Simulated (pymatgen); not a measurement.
# Li₂CoGeO₄ with part of its Li replaced by K

Li₂CoGeO₄ in the monoclinic space group Pc, a = 5.106 Å, b = 5.524 Å, c = 8.214 Å and β = 128.4° (computed by DFT). Kinematic patterns for X-rays of 0.8266 Å, with 10 %, 40 % and 50 % of the Li atoms replaced at random by K. Each pattern is scaled to its strongest line.

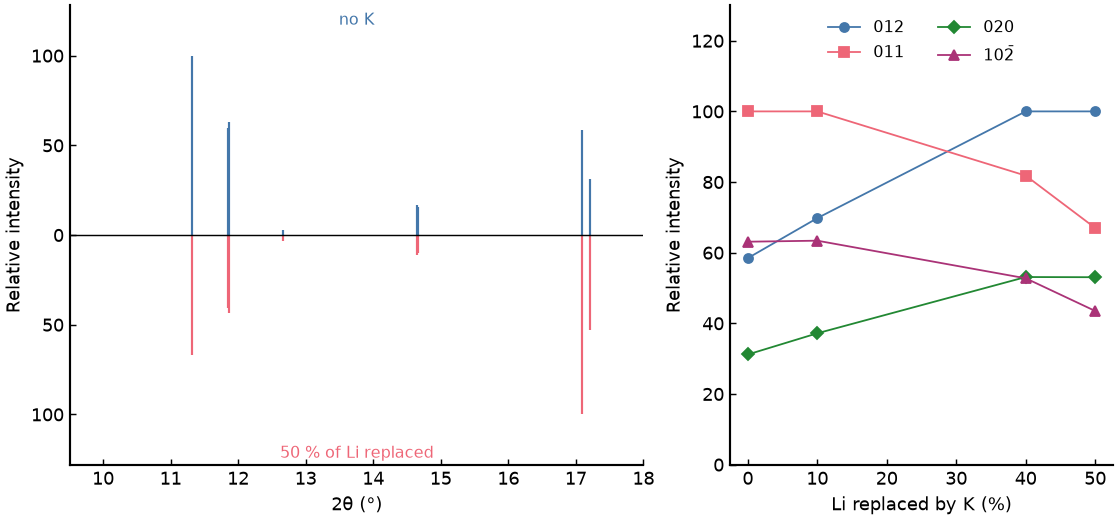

(012) at 17.09° changes most, from 58 % of the strongest line to 100 %. K has 19 electrons, Li 3, so the site scatters X-rays more strongly, and lines in which it adds to or cancels the other atoms grow or fade. The cell was kept fixed, so the lines stay where they are; in a real solid solution the lattice constants would change too and shift them. Whether Li₂CoGeO₄ takes this structure at room conditions isn't tested here.

Measured cost of the runs behind these results (pymatgen, X-ray powder pattern, Li2CoGeO4): 4 runs, 2.6 to 2.8 s each, on 1 thread of Arm Neoverse N1, shared host.
